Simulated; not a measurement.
# KCaF3 (Pm-3m): following an unstable mode

Aim: this structure of KCaF3 (Pm-3m) is to be tested for unstable modes, and one is followed downhill.

Main program and level: unnamed code; DFT PBEsol, scalar-relativistic, plane waves, PAW; PAW set soft_1.

## (1) The structure

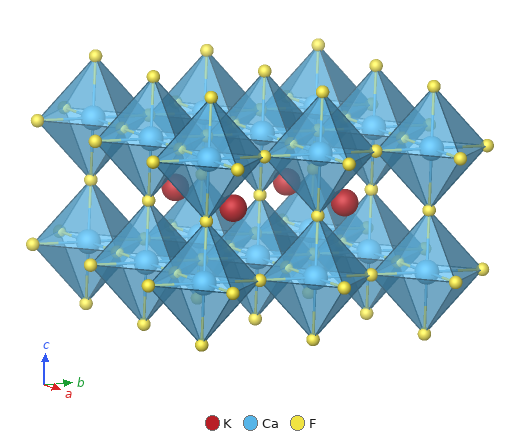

The cell as given, slightly off an axis (potassium red, calcium blue, fluorine yellow). 2×2×1 cells are drawn. Some periodic images of atoms are drawn too.

## (2) Response at finite wavevector

The cell comes from relaxations at this level that are not shown. Stability and thermal properties need the whole zone. Linear response on a 4×4×4 q mesh gives force constants as far as a supercell of that size would, and the tensors from the zone-centre run are typed in so that the long-range dipole term is interpolated apart.

input.yaml reads:

```yaml
crystal:
  lattice:
    - [4.4069609864, 0.0, 0.0]
    - [0.0, 4.4069609864, 0.0]
    - [0.0, 0.0, 4.4069609864]
  atoms:
    - { symbol: K, position: [0.5, 0.5, 0.5] }
    - { symbol: Ca, position: [0.0, 0.0, 0.0] }
    - { symbol: F, position: [0.0, 0.5, 0.0] }
    - { symbol: F, position: [0.0, 0.0, 0.5] }
    - { symbol: F, position: [0.5, 0.0, 0.0] }
kpoints:
  mp_grid: { grid: [8, 8, 8] }
hamiltonian:
  xc: pbesol
  pseudopotentials: { kind: paw, paw: { folder: soft_1 }, xc_functional: pbe }
scf:
  occupations: { method: fixed }
output:
  eigenvalues: true
phonons:
  method: dfpt
  qmesh: [4, 4, 4]
  temperatures: { t_max: 1000, t_step: 50 }
  qpath:
    path:
      - [[0.0, 0.0, 0.0], [0.0, 0.5, 0.0], [0.5, 0.5, 0.0], [0.0, 0.0, 0.0], [0.5, 0.5, 0.5], [0.0, 0.5, 0.0]]
      - [[0.5, 0.5, 0.5], [0.5, 0.5, 0.0]]
    npoints: 10
  non_analytic_term:
    high_frequency_dielectric_tensor: [[2.0829, 0.0, 0.0], [0.0, 2.0829, 0.0], [0.0, 0.0, 2.0829]]
    born_effective_charges:
      - { species: K, tensor: [[1.1857, 0.0, 0.0], [0.0, 1.1857, 0.0], [0.0, 0.0, 1.1857]] }
      - { species: Ca, tensor: [[2.3294, 0.0, 0.0], [0.0, 2.3294, 0.0], [0.0, 0.0, 2.3294]] }
      - { species: F, tensor: [[-0.9114, 0.0, 0.0], [0.0, -1.6924, 0.0], [0.0, 0.0, -0.9114]] }
      - { species: F, tensor: [[-0.9114, 0.0, 0.0], [0.0, -0.9114, 0.0], [0.0, 0.0, -1.6924]] }
      - { species: F, tensor: [[-1.6924, 0.0, 0.0], [0.0, -0.9114, 0.0], [0.0, 0.0, -0.9114]] }
    source: "zone-centre run at this cell"
```

Command:

```sh
> dft run input.yaml --threads 4 --pin off --max-ram 10240MiB --backend cpu --events-out ev --progress --plain --runs-dir out
```

Numbers of over 12 decimals in the logs are rounded to 6 here.

The log of the run:

```text
Engine: dft, aarch64-unknown-linux-gnu
Pseudopotentials: kind: paw
Pseudopotential: K, paw, valence charge 9, recommended cutoff 420 eV (normal), soft_1/K.paw
Pseudopotential: Ca, paw, valence charge 10, recommended cutoff 420 eV (normal), soft_1/Ca.paw
Pseudopotential: F, paw, valence charge 7, recommended cutoff 420 eV (normal), soft_1/F.paw
Functional definition: PBEsol
  exchange = pbesol_x
  correlation = pbesol_c
Crystal: 5 atoms, lattice volume = 85.589 Å³
Basis set: ecut = 420 eV, 1743 PW (Γ), exchange–correlation on 60×60×60 points (8 copies of the dense FFT grid, shifted against one another)
Bands: 25, of which v1, the nominal top of the filled ones, is band 20 counted from 1 (19 counted from 0)
Symmetry: 48 space group operations
k-points: 35 of 512
Non-local potential: K, projectors of the file, l = 0: 3, l = 1: 2, l = 2: 2
Non-local potential: Ca, projectors of the file, l = 0: 3, l = 1: 2, l = 2: 2
Non-local potential: F, projectors of the file, l = 0: 2, l = 1: 2, l = 2: 1
PAW form: soft (Blöchl's): semilocal exchange-correlation on the pseudo side does not see the compensation charge
PAW frozen core: K, regenerated for the run's functional, and the local potential with it (the file was generated under x = pbe(κ = 0.804, μ = 0.219515), c = pbe(β = 0.066725))
PAW frozen core: Ca, regenerated for the run's functional, and the local potential with it (the file was generated under x = pbe(κ = 0.804, μ = 0.219515), c = pbe(β = 0.066725))
PAW frozen core: F, regenerated for the run's functional, and the local potential with it (the file was generated under x = pbe(κ = 0.804, μ = 0.219515), c = pbe(β = 0.066725))
PAW one-centre angular grid: K, 110 points (default); XC on 64 Gauss nodes
PAW one-centre angular grid: Ca, 110 points (default); XC on 64 Gauss nodes
PAW one-centre angular grid: F, 110 points (default); XC on 64 Gauss nodes
Initial density: superposition of atomic densities (chi_scale 0.1, normalization cell, long waves kept (reshape's long-wave potential 0.01 eV rms))
Initial wavefunctions: pseudopotential atomic-orbital guess
Functional: x = pbesol(κ = 0.804, μ = 0.123457), c = pbesol(β = 0.046)
SCF iter   1: F=—  HF=-5726.667329 eV  |F-HF|=—  |Δ(HF+E_count)|=         —  Δρ=1.82e-1  dr2=2.59e1  ethr=3.10e-3  ⟨swp⟩=6.4  Hψ=4205  notcnv=0  defer=68
preconditioner: auto → Resta (q_TF=auto, 2.403 Å⁻¹)  ε∞=3.5  [insulator: Δε(μ)=3.283 eV  Ē_g=15.368 eV  n_scr=18 (ndim 8)  ℏωp=24.1 eV  f_vac=0.000  ε∞_Penn≈3.5]
SCF iter   2: F=—  HF=-5720.755091 eV  |F-HF|=—  |Δ(HF+E_count)|=    5.91e0  Δρ=8.07e-2  dr2=3.31e0  ethr=3.10e-3  ⟨swp⟩=5.1  Hψ=2720  notcnv=0  defer=73
SCF iter   3: F=—  HF=-5719.978610 eV  |F-HF|=—  |Δ(HF+E_count)|=   7.76e-1  Δρ=2.10e-2  dr2=4.96e-1  ethr=3.10e-3  ⟨swp⟩=2.0  Hψ=1895  notcnv=0  defer=46
SCF iter   4: F=—  HF=-5719.878213 eV  |F-HF|=—  |Δ(HF+E_count)|=   1.00e-1  Δρ=6.59e-3  dr2=4.30e-2  ethr=1.24e-3  ⟨swp⟩=3.1  Hψ=1766  notcnv=0  defer=81
SCF iter   5: F=—  HF=-5719.881655 eV  |F-HF|=—  |Δ(HF+E_count)|=   3.44e-3  Δρ=1.28e-3  dr2=1.23e-3  ethr=1.08e-4  ⟨swp⟩=3.9  Hψ=1783  notcnv=0  defer=99
SCF iter   6: F=—  HF=-5719.882778 eV  |F-HF|=—  |Δ(HF+E_count)|=   1.12e-3  Δρ=3.81e-4  dr2=1.55e-4  ethr=3.08e-6  ⟨swp⟩=3.0  Hψ=1570  notcnv=0  defer=100
SCF iter   7: F=—  HF=-5719.882923 eV  |F-HF|=—  |Δ(HF+E_count)|=   1.45e-4  Δρ=6.39e-5  dr2=7.02e-6  ethr=3.87e-7  ⟨swp⟩=2.3  Hψ=1495  notcnv=0  defer=96
SCF iter   8: F=—  HF=-5719.882931 eV  |F-HF|=—  |Δ(HF+E_count)|=   8.39e-6  Δρ=2.40e-5  dr2=5.54e-7  ethr=1.75e-8  ⟨swp⟩=2.1  Hψ=1306  notcnv=0  defer=84
SCF iter   9: F=—  HF=-5719.882933 eV  |F-HF|=—  |Δ(HF+E_count)|=   1.50e-6  Δρ=3.44e-6  dr2=1.37e-8  ethr=1.39e-9  ⟨swp⟩=2.3  Hψ=1423  notcnv=0  defer=75
SCF iter  10: F=—  HF=-5719.882933 eV  |F-HF|=—  |Δ(HF+E_count)|=   3.78e-9  Δρ=5.71e-7  dr2=2.01e-10  ethr=3.42e-11  ⟨swp⟩=2.1  Hψ=1404  notcnv=0  defer=75
SCF iter  11: F=-5719.882933 eV  HF=-5719.882933 eV  |F-HF|=1.64e-11  |Δ(HF+E_count)|=  1.65e-10  Δρ=8.22e-8  dr2=5.50e-12  ethr=1.00e-12  ⟨swp⟩=11.7  Hψ=6868  notcnv=0
SCF 1 converged in 11 iterations: F = -5719.882933 eV  dr2 = 5.50e-12
  greatest PAW one-centre occupation: 0.996 electrons in one spin orbital (limit 2), on the Ca atom at site 1 (counted from 0), in its partial waves of l = 0
NSCF: frozen V_eff on 35 k-points
NSCF: frozen V_eff on 125 k-points
DFPT response loops at q = (0, 0, 0) (fractional): preconditioner auto → none (the input reference at scf.mixing.eps_inf says where Resta's filter doesn't serve); β = 0.50; Broyden in place of MSR1
NSCF: frozen V_eff on 400 k-points
DFPT response loops at q = (0, 0, 0.25) (fractional): mixed as the last ones told, above
NSCF: frozen V_eff on 250 k-points
DFPT response loops at q = (0, 0, -0.5) (fractional): preconditioner auto → Resta (q_TF=auto, 2.403 Å⁻¹)  ε∞=3.1 (no band partly filled); β = 1.00, the filter's whole step (`scf.mixing.beta` (0.50) is not read by the response loops at its default; to damp them type it under 1.00, their step now; it binds the ground state too); Broyden in place of MSR1
NSCF: frozen V_eff on 640 k-points
DFPT response loops at q = (0, 0.25, 0.25) (fractional): preconditioner auto → none (the input reference at scf.mixing.eps_inf says where Resta's filter doesn't serve); β = 0.50; Broyden in place of MSR1
NSCF: frozen V_eff on 400 k-points
DFPT response loops at q = (0, 0.25, -0.5) (fractional): preconditioner auto → Resta (q_TF=auto, 2.403 Å⁻¹)  ε∞=3.1 (no band partly filled); β = 1.00, the filter's whole step (`scf.mixing.beta` (0.50) is not read by the response loops at its default; to damp them type it under 1.00, their step now; it binds the ground state too); Broyden in place of MSR1
NSCF: frozen V_eff on 250 k-points
DFPT response loops at q = (0, -0.5, -0.5) (fractional): preconditioner auto → none (the input reference at scf.mixing.eps_inf says where Resta's filter doesn't serve); β = 0.50; Broyden in place of MSR1
NSCF: frozen V_eff on 1024 k-points
DFPT response loops at q = (0.25, 0.25, 0.25) (fractional): mixed as the last ones told, above
NSCF: frozen V_eff on 640 k-points
DFPT response loops at q = (0.25, 0.25, -0.5) (fractional): mixed as the last ones told, above
NSCF: frozen V_eff on 400 k-points
DFPT response loops at q = (0.25, -0.5, -0.5) (fractional): mixed as the last ones told, above
NSCF: frozen V_eff on 250 k-points
DFPT response loops at q = (-0.5, -0.5, -0.5) (fractional): mixed as the last ones told, above
SCF converged after 11 iterations
Free energy (F): -5719.882933 eV
Harris-Foulkes:  -5719.882933 eV  (|F-HF|=1.64e-11)
Internal energy: -5719.882933 eV  (E = F + TS)
E sigma→0 (E₀):  -5719.882933 eV
Fermi energy:    1.423916 eV
--- Per-component energies (eV) ---
  E_band       = -350.270959
  E_kinetic    = 1103.340892
  E_local      = -3196.046423  (includes V_loc(G=0)·N_el)
  E_nonlocal   = 367.025000
  E_hartree    = 1156.988376
  E_xc         = -490.258991
  E_vxc        = -618.862908  (∫ρ·V_xc dr)
  E_paw        = -2199.687867  (= ΣΔE_a)
  E_vpaw       = -319.706325  (= ΣTr[D̂ρ^β])
  E_aug_tail   = 0.002063  (compensation charges beyond the density's cutoff)
  E_ewald      = -2461.599992
  E_core_change = 0.354008  (= ΣΔE_core)
  E_smearing   = -0.000000  (= −TS)
  E_closure    = -0.000000  (closes the sum)
  Σ components = -5719.882933   (vs F -5719.882933, Δ=0.00e0)
--- Band table (eV; the first three rows and the last of 35) ---
  k-point 0: bands = [... 16 lower, 1.0102, 1.2757, 1.2757, 1.2757, 7.6805, 10.4088, 10.4088, 10.4088, ... 1 higher]
  k-point 1: bands = [... 16 lower, 0.9899, 1.1175, 1.2618, 1.2618, 7.8914, 10.4578, 10.5179, 10.5179, ... 1 higher]
  k-point 2: bands = [... 16 lower, 0.9094, 0.9406, 1.2337, 1.2337, 8.4583, 10.5878, 10.8021, 10.8021, ... 1 higher]
  k-point 34: bands = [... 16 lower, 0.0638, 1.4239, 1.4239, 1.4239, 11.2484, 11.2484, 11.2484, 11.7269, ... 1 higher]
--- Phonons (Γ-DFPT): 4 representative perturbations + reference (Σ response iterations 12) ---
  ASR residual: 8.750e-4 → 0.000e0 eV/Å²; symmetrization residual: 3.369e-6 eV/Å²
  ASR residual per site (eV/Å²): 9.91e-6 2.48e-4 8.75e-4 8.75e-4 8.75e-4
  Γ frequencies (cm⁻¹): -49.39 -49.39 -49.39 0.00 0.00 0.00 55.48 55.48 55.48 181.35 181.35 181.35 421.48 421.48 421.48
--- Phonons (arbitrary-q DFPT): 10 irreducible q on the 4×4×4 mesh ---
  q = [0.0000, 0.0000, 0.0000] (star 1, of the zone-centre solve; hermiticity 7.23e-7, symmetrization 4.96e-13): -49.39 -49.39 -49.39 0.00 0.00 0.00 55.48 55.48 55.48 181.35 181.35 181.35 421.48 421.48 421.48
  q = [0.0000, 0.0000, 0.2500] (star 6, 9 solved perturbations in 1560 linear systems a pass and spin channel, the states on 200 of 512 k-point pairs; hermiticity 5.03e-7, symmetrization 1.13e-13): -42.83 -42.83 29.55 29.55 67.63 78.45 78.45 89.96 135.57 171.41 171.41 269.54 421.24 421.24 490.22
  q = [0.0000, 0.0000, -0.5000] (star 3, 9 solved perturbations in 975 linear systems a pass and spin channel, the states on 125 of 512 k-point pairs; hermiticity 5.65e-7, symmetrization 2.90e-13): -32.84 -32.84 27.24 27.24 77.66 109.94 109.94 110.57 147.69 154.48 154.48 348.49 421.00 421.00 448.67
  q = [0.0000, 0.2500, 0.2500] (star 12, 9 solved perturbations in 2460 linear systems a pass and spin channel, the states on 320 of 512 k-point pairs; hermiticity 4.41e-7, symmetrization 7.20e-14): -58.47 -32.18 -31.57 49.12 62.81 79.91 98.14 114.86 153.04 162.11 243.63 265.75 409.06 421.00 493.92
  q = [0.0000, 0.2500, -0.5000] (star 12, 15 solved perturbations on 200 of 512 k-point pairs; hermiticity 5.66e-7, symmetrization 1.54e-14): -69.07 -33.60 -6.95 15.13 65.40 104.86 111.34 124.16 146.11 179.92 240.63 334.27 398.52 420.76 473.33
  q = [0.0000, -0.5000, -0.5000] (star 3, 9 solved perturbations in 975 linear systems a pass and spin channel, the states on 125 of 512 k-point pairs; hermiticity 4.18e-7, symmetrization 4.63e-14): -95.79 -52.31 -52.31 35.20 98.23 98.23 128.50 128.50 130.35 203.02 319.45 319.45 383.57 420.52 470.01
  q = [0.2500, 0.2500, 0.2500] (star 8, 4 solved perturbations in 1376 linear systems a pass and spin channel, the states on 512 of 512 k-point pairs; hermiticity 3.26e-7, symmetrization 2.45e-13): -55.38 -52.41 -52.41 24.92 24.92 61.10 144.35 144.35 157.74 235.34 235.34 261.92 408.80 408.80 499.07
  q = [0.2500, 0.2500, -0.5000] (star 12, 9 solved perturbations in 2460 linear systems a pass and spin channel, the states on 320 of 512 k-point pairs; hermiticity 3.50e-7, symmetrization 1.81e-13): -72.51 -63.92 -40.88 -29.86 17.76 50.19 148.43 169.95 181.91 223.74 240.26 323.35 394.54 408.54 487.48
  q = [0.2500, -0.5000, -0.5000] (star 6, 9 solved perturbations in 1560 linear systems a pass and spin channel, the states on 200 of 512 k-point pairs; hermiticity 3.40e-7, symmetrization 5.96e-14): -96.42 -68.70 -68.70 -7.20 -7.20 15.87 174.28 174.28 199.63 221.51 311.60 311.60 383.43 402.37 485.47
  q = [-0.5000, -0.5000, -0.5000] (star 1, 4 solved perturbations in 350 linear systems a pass and spin channel, the states on 125 of 512 k-point pairs; hermiticity 5.34e-7, symmetrization 3.28e-13): -97.05 -97.05 -97.05 -30.19 -30.19 -30.19 196.69 196.69 196.69 302.76 302.76 302.76 383.29 383.29 486.25
  sum rule: each row above includes the acoustic sum rule's correction from the zone centre's row sums; it moved no ω² by more than (3.54 cm⁻¹)²
  mesh force constants: q→R imaginary residual 8.38e-19; ASR residual 8.750e-4 → 0.000e0 eV/Å²; symmetrization residual 8.882e-15 eV/Å²
  interpolated dispersion: 63 rows × 15 modes
  density of states and harmonic sums: on the 16×16×16 q-mesh, interpolated from the force constants of a 4×4×4 supercell (with the dipole–dipole term of supplied tensors)
  largest difference from the sums on the solved wave vectors: F 1.50e-2 eV, S 2.55e-5 and C_V 1.04e-5 eV/K
  zero-point energy: 0.161539 eV/cell   skipped modes (ω ≤ 0): 532, of them read as no rigid motion or as one in doubt: 529 (3.206e0 modes/cell left out, lowest -97.05 cm⁻¹)   left out of the sums: 2.14e-1 of the cell's modes: C_V's classical limit lies that fraction below 3 k_B per atom; for a crystal, a wire or a layer, F and S can be off by more, and a phonons.interpolated_qmesh denser along its periods is the remedy for the sampling
```

It took 12 min on 4 threads of Arm Neoverse V1, shared host; peak memory 2.5 GiB.

This step gave:

- gap on the k-mesh: 6.257 eV
- volume per atom: 17.12 Å³
- sum-rule residual before enforcement: 8.75e-4 eV/Å²
- lowest frequency on the path: -97.05 cm⁻¹
- point group: m-3m
- highest frequency on the path or at a solved wavevector: 511.1 cm⁻¹
- highest optical mode at the zone centre (no LO-TO term): 421.5 cm⁻¹
- lowest optical zone-centre mode: -49.39 cm⁻¹
- lowest mode on the q mesh (acoustic modes at Γ apart): -97.05 cm⁻¹

Frequencies (cm⁻¹) solved at each irreducible wavevector; negative means imaginary. Frequencies by wavevector, by row:

```
q in reciprocal lattice units  star  mode 1  mode 2  mode 3  mode 4  mode 13  mode 14  mode 15
                        0 0 0     1   -49.4   -49.4   -49.4       0    421.5    421.5    421.5
                     0 0 0.25     6   -42.8   -42.8    29.6    29.6    421.2    421.2    490.2
                     0 0 -0.5     3   -32.8   -32.8    27.2    27.2      421      421    448.7
                  0 0.25 0.25    12   -58.5   -32.2   -31.6    49.1    409.1      421    493.9
                  0 0.25 -0.5    12   -69.1   -33.6      -7    15.1    398.5    420.8    473.3
                  0 -0.5 -0.5     3   -95.8   -52.3   -52.3    35.2    383.6    420.5      470
               0.25 0.25 0.25     8   -55.4   -52.4   -52.4    24.9    408.8    408.8    499.1
               0.25 0.25 -0.5    12   -72.5   -63.9   -40.9   -29.9    394.5    408.5    487.5
               0.25 -0.5 -0.5     6   -96.4   -68.7   -68.7    -7.2    383.4    402.4    485.5
               -0.5 -0.5 -0.5     1     -97     -97     -97   -30.2    383.3    383.3    486.2
```

Interpolated from a 4×4×4 q mesh, with the LO-TO term (at Γ the limit along the path; where Γ stands inside the path, tables give the limit on arrival). Phonon branches along the path, in cm⁻¹:

```
    point  branch 1  branch 2  branch 3  branch 4  branch 12  branch 13  branch 14  branch 15
        Γ       -49       -49         0         0        219        422        422        511
        X       -33       -33        27        27        348        421        421        449
        M       -96       -52       -52        35        319        384        420        470
        Γ       -49       -49         0         0        219        422        422        511
        R       -97       -97       -97       -30        303        383        383        486
        X       -33       -33        27        27        348        421        421        449
jump to R       -97       -97       -97       -30        303        383        383        486
        M       -96       -52       -52        35        319        384        420        470
```

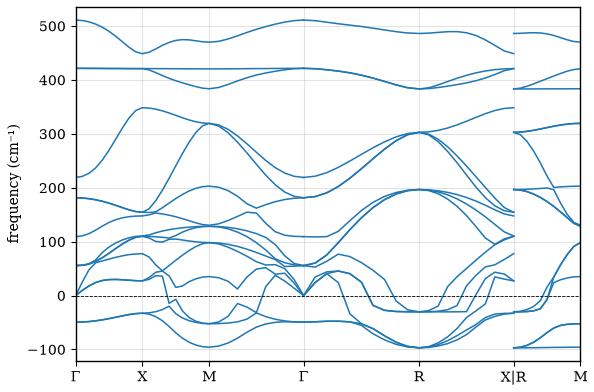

Phonon branches along the path.

Symmetry leaves 10 wavevectors to solve. The lowest mode among them, the acoustic zeros apart, lies at q = (-0.5, -0.5, -0.5) and is imaginary, 97.0i cm⁻¹, so the energy falls along it.

## (3) The mode frozen in, largest atomic shift 0 Å

The mode followed lies at q = (-0.5, -0.5, -0.5) with frequency 97.0i cm⁻¹ and is 3-fold degenerate, the softest among the wavevectors solved. At small amplitude the distorted cell has space group no. 74 by a symmetry search on the positions. The undistorted cell that holds it gives the zero of energy on the same k mesh.

System of this step: KCaF3. Symmetry: Pm-3m, No. 221, cubic system. The conventional cell has a = 4.407 Å, b = 4.407 Å, c = 4.407 Å, α = 90.00°, β = 90.00°, γ = 90.00°. Nearest to K lie 12 F at 3.12 Å. Nearest to Ca lie 6 F at 2.20 Å. Nearest to F lie 2 Ca at 2.20 Å and 4 K at 3.12 Å. Farther neighbours and most contacts between anions are not listed.

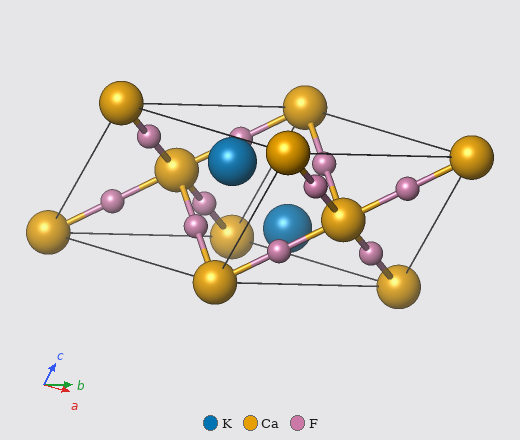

The cell of this step (potassium blue, calcium orange, fluorine pink). Some periodic images of atoms are drawn too.

input.yaml reads:

```yaml
crystal:
  lattice:
    - [4.4069609864, 4.4069609864, 0.0]
    - [4.4069609864, 0.0, 4.4069609864]
    - [4.4069609864, 0.0, -4.4069609864]
  atoms:
    - { symbol: K, position: [0.5, 0.25, 0.75] }
    - { symbol: K, position: [0.5, 0.75, 0.25] }
    - { symbol: Ca, position: [0.0, 0.0, 0.0] }
    - { symbol: Ca, position: [0.0, 0.5, 0.5] }
    - { symbol: F, position: [0.5, 0.75, 0.75] }
    - { symbol: F, position: [0.5, 0.25, 0.25] }
    - { symbol: F, position: [0.0, 0.25, 0.75] }
    - { symbol: F, position: [0.0, 0.75, 0.25] }
    - { symbol: F, position: [0.0, 0.25, 0.25] }
    - { symbol: F, position: [0.0, 0.75, 0.75] }
kpoints:
  mp_grid: { grid: [6, 6, 6] }
hamiltonian:
  xc: pbesol
  pseudopotentials: { kind: paw, paw: { folder: soft_1 }, xc_functional: pbe }
scf:
  occupations: { method: gaussian, width: 0.02 }
output:
  forces: true
  stress: true
  eigenvalues: true
```

The log of the run:

```text
[...]
Crystal: 10 atoms, lattice volume = 171.178 Å³
Basis set: ecut = 420 eV, 3383 PW (Γ), exchange–correlation on 90×90×90 points (8 copies of the dense FFT grid, shifted against one another)
Bands: 50, of which v1, the nominal top of the filled ones, is band 40 counted from 1 (39 counted from 0)
Symmetry: 96 space group operations
[...]
k-points: 16 of 216
[...]
k-point 0: bands = [... 36 lower, 1.2757, 1.4240, 1.4240, 1.4240, 7.6806, 10.4087, 10.4087, 10.4087, ... 5 higher]
  k-point 1: bands = [... 36 lower, 1.2164, 1.3742, 1.3742, 1.3951, 7.9603, 10.5020, 10.5020, 10.5755, ... 5 higher]
  k-point 2: bands = [... 36 lower, 1.1185, 1.2539, 1.2539, 1.3172, 8.6980, 10.6380, 10.7455, 10.7455, ... 5 higher]
  k-point 15: bands = [... 36 lower, 1.0534, 1.1205, 1.1548, 1.3396, 10.0476, 10.5743, 10.6342, 10.8845, ... 5 higher]
[key lines of the parts left out:]
SCF converged after 9 iterations
Free energy (F): -11439.765690 eV
Fermi energy:    4.552329 eV
P = ⅓ Tr σ = -0.0022 GPa (-0.022 kbar)
```

It took 3 s on 4 threads; peak memory 0.55 GiB; 11 s of CPU time.

Numbers from this step:

```yaml
pressure: -0.002238 GPa
energy_from_the_undistorted_cell: 0 meV/atom
```

At this level the gap is 6.26 eV on the k-mesh of the self-consistent run, which can miss the band edges.

(Part 1 of 3 ends here.)

[Logs are printed without paths, hosts, clocks, repeated set-up lines and the standing remarks that a program may print on its own settings, such as how far it seeks lower states.]

[Hosts, paths, dates, database ids (printed as entryN), source tags and the programs' standing remarks are cut or masked in the printed files.]
